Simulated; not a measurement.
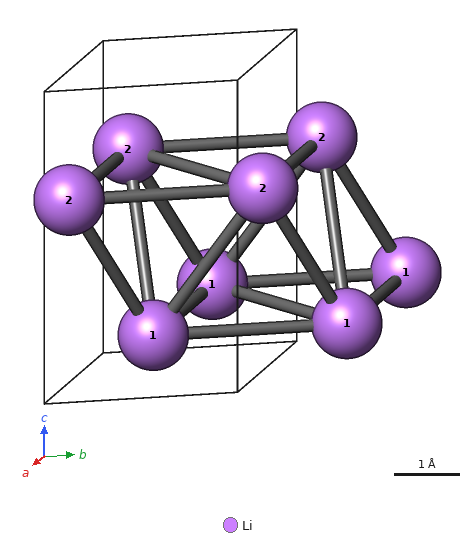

Fig. 1: The structure (ball-and-stick view of the cell of the calculation, repeated 2 × 2 × 1, seen slightly off an axis; atoms are numbered from 1 in the order of the input).

# Run report: Li, single-point calculation

The run: single-point calculation of Li (2 atoms in the cell). Method and program: DFT, PBEsol, dispersion d4, all-electron LAPW, no spin polarisation.

The structure derives from an entry of the Crystallography Open Database. Figures and captions count atoms from 1; the log counts them from 0 in places.

**The input**
```yaml
crystal:
  lattice:
    - [3.05529490531, 0.0, 0.0]
    - [-1.52764745266, 2.64596300405, 0.0]
    - [0.0, 0.0, 4.99531457315]
  atoms:
    - { symbol: Li, position: [0.333333333333, 0.666666666667, 0.25] }
    - { symbol: Li, position: [0.666666666667, 0.333333333333, 0.75] }
kpoints:
  mp_grid: { grid: [14, 14, 8] }
scf:
  occupations: { method: fermi_dirac, width: 0.1 }
hamiltonian:
  xc: pbesol
  pseudopotentials: { kind: all_electron, lapw: { basis_error: 0.001 } }
  dispersion: d4
output:
  forces: true
  stress: true
  eigenvalues: true
  eigenstates:
    nscf_kmesh: { grid: [20, 20, 12] }
    de_dk: true
    e_range: [-14, 14]
  optics:
    e_range: [0, 25]
    de: 0.2
    sigma: 0.15
    bands: { spectra_wanted_up_to: 25 }
    nscf_kmesh: { grid: [20, 20, 12] }
    drude_damping: 0.05
checkpoint:
  write: ck
  write_wavefunctions: false
```

Run on 1 thread of Intel Xeon (Granite Rapids), 64 GiB of memory available, shared host.

Launched with:
```bash
dft run input.yaml --threads 1 --pin off --max-ram 3072MiB --backend cpu --events-out ev --progress --plain --runs-dir out
```

**Log**
```
LAPW: plane waves up to 4.169 Å⁻¹, error target 1.0e-3 eV per atom; small_component_spin mean_spin; Li in spheres of 1.528 Å, 3 of its electrons in bands, Dirac shells [] (how accurate: hamiltonian.pseudopotentials.lapw.basis_error, Limitations)
Engine: dft, x86_64-unknown-linux-gnu
Pseudopotentials: kind: all_electron
Pseudopotential: Li, LAPW, valence charge 3, lapw/all_electron/scalar/gaussian/Li, Koelling and Harmon's equation, gaussian nucleus
Functional definition: PBEsol
  exchange = pbesol_x
  correlation = pbesol_c
Crystal: 2 atoms, lattice volume = 40.383 Å³
Basis set: ecut = 66.21700279564465 eV, 43 PW (Γ), exchange–correlation at level 2
Bands: 7, of which v1, the nominal top of the filled ones, is band 3 counted from 1 (2 counted from 0)
Symmetry: 24 space group operations
Space group: P63/mmc (ITA 194), of the structure as read, at distance tolerance 3.4e-5 Å
k-points: 120 of 1568
Non-local potential: Li, projectors of the file, none
Initial density: superposition of atomic densities (chi_scale 0.1, normalization cell)
Initial wavefunctions: plane waves of lowest kinetic energy (no species holds an atomic orbital)
Functional: x = pbesol(κ = 0.804, μ = 0.12345679012345678), c = pbesol(β = 0.046)
iter 1 solved again at ethr=2.10e-5 eV; its pass at ethr=1.00e-1 eV (dr2=1.26e-3 eV) is discarded
SCF iter   1: F=—  HF=-406.042863 eV  |F-HF|=—  |Δ(HF+E_count)|=         —  Δρ=1.68e-3  dr2=1.25e-3  ethr=2.10e-5  ⟨swp⟩=4.4  Hψ=7568  notcnv=0
preconditioner: auto → none  [metal: Δε(μ)=0.018 eV  Ē_g=6.406 eV  σ=0.100 eV  W_gap=0.05  n_scr=2 (ndim 8)  ℏωp=8.3 eV  f_vac=0.000  D(μ)=0.94/eV (n_scr^D=2)  sad-step TF]
SCF iter   2: F=—  HF=-406.040849 eV  |F-HF|=—  |Δ(HF+E_count)|=   2.01e-3  Δρ=1.07e-3  dr2=5.51e-4  ethr=2.08e-5  ⟨swp⟩=2.0  Hψ=2877  notcnv=0
iter 3 solved again at ethr=2.35e-7 eV; its pass at ethr=9.19e-6 eV (dr2=1.41e-5 eV) is discarded
SCF iter   3: F=—  HF=-406.040429 eV  |F-HF|=—  |Δ(HF+E_count)|=   4.20e-4  Δρ=1.59e-4  dr2=1.41e-5  ethr=2.35e-7  ⟨swp⟩=2.0  Hψ=4612  notcnv=0
SCF iter   4: F=—  HF=-406.040432 eV  |F-HF|=—  |Δ(HF+E_count)|=   2.69e-6  Δρ=6.07e-6  dr2=2.03e-8  ethr=2.34e-7  ⟨swp⟩=2.0  Hψ=2877  notcnv=0
SCF iter   5: F=—  HF=-406.040432 eV  |F-HF|=—  |Δ(HF+E_count)|=   8.77e-9  Δρ=1.96e-7  dr2=1.36e-11  ethr=3.38e-10  ⟨swp⟩=2.7  Hψ=2978  notcnv=0
SCF iter   6: F=-406.040432 eV  HF=-406.040432 eV  |F-HF|=3.87e-12  |Δ(HF+E_count)|=  2.51e-11  Δρ=1.45e-8  dr2=7.93e-14  ethr=1.00e-12  ⟨swp⟩=2.5  Hψ=2944  notcnv=0
SCF 1 converged in 6 iterations: F = -406.040432 eV  dr2 = 7.93e-14
NSCF: frozen V_eff on 308 k-points
the basis was enlarged: its passes take 15.5 MiB over the memory plan, 1 of 1 planned eigensolver slots
NSCF: frozen V_eff on 308 k-points
SCF converged after 6 iterations
Free energy (F): -406.040432 eV
Harris-Foulkes:  -406.040432 eV  (|F-HF|=3.87e-12)
Internal energy: -406.009824 eV  (E = F + TS)
E sigma→0 (E₀):  -406.025128 eV
Entropy (-TS):   -0.030608 eV (-15.304 meV/atom)
Fermi energy:    0.901161 eV
--- Per-component energies (eV) ---
  E_band       = -180.975550
  E_kinetic    = 402.282062
  E_xc         = -97.739780
  E_electrostatic = -710.529684  (all electrons and nuclei)
  E_disp       = -0.022423  (pairwise vdW)
  E_smearing   = -0.030608  (= −TS)
  E_closure    = 0.000000  (closes the sum)
  E_atoms      = -402.065377  (free atoms, spherical and without spin; not in F)
  Σ components = -406.040432   (vs F -406.040432, Δ=0.00e0)
  Basis errors (estimates in eV, not in F): energy 3.7e-4 per atom: plane waves 3.7e-4 (2.6e-4 summed), levels above the bands 1.9e-29, relativity 9.2e-10, radial functions 2.1e-6, core shells 0.0e0; eigenvalues (radial functions only) 2.8e-5; not estimated: angular momenta, meshes, grids; target (lapw.basis_error) 1.0e-3; muffin-tin radii Li 1.528 Å
--- Forces (eV/Å), atoms counted from 1 ---
  atom   1  Li    -0.00000000     0.00000000    -0.00000000
  atom   2  Li     0.00000000    -0.00000000     0.00000000
  max |Σ_I F_I| component: 5.78e-19 eV/Å
--- Stress (GPa, compression-positive) ---
       -0.062379      -0.000000      -0.000000
       -0.000000      -0.062379      -0.000000
       -0.000000      -0.000000      -0.064598
  P = ⅓ Tr σ = -0.0631 GPa (-0.631 kbar)
--- Band table (eV; the first three rows and the last of 120) ---
  k-point 0: bands = ["-45.0310", "-45.0118", "-2.6495", "0.8958", "3.8390", "13.4682", "13.4682"]
  k-point 1: bands = ["-45.0303", "-45.0125", "-2.5798", "0.5187", "4.3842", "13.5373", "13.5373"]
  k-point 2: bands = ["-45.0282", "-45.0146", "-2.3705", "-0.2041", "5.6091", "12.7573", "13.7373"]
  k-point 119: bands = ["-45.0071", "-45.0071", "2.8344", "2.8344", "3.9230", "3.9230", "7.2819"]
--- Fermi surface from the table of eigenstates, both spin states counted (twice the sheets' area in a run without spin) ---
  How far the three rows differ hints at the mesh's error and does not bound it.
  reading                E - E_F (eV)   area (Å⁻²)  resistivity times mean free path along x, y, z (Ω·m²), under one mean free path over the surface
  by tetrahedra                0.0117       31.660  9.8406e-16  9.8406e-16  9.3074e-16
  by the states' slopes        0.0142       31.176  9.9652e-16  9.9652e-16  9.5030e-16
  on every second point        0.0089       30.947  9.6475e-16  9.6475e-16  1.0376e-15
```

**Results in brief**

| quantity | value |
| --- | --- |
| outcome | converged |
| space group (tolerance 0.01 Å) | P6₃/mmc (194) |
| electrons in bands (core shells apart) | 6 |
| free energy | −406.0404 eV |
| Fermi energy | 0.901 eV |
| pressure | −0.06 GPa |
| largest force (length of the vector) | under 0.001 eV/Å |
| wall time | 19 s |
| peak memory | 0.33 GiB |

Settings chosen away from the usual ones: hamiltonian.dispersion = "d4". The program warns: the optical spectrum is taken on partly filled bands.
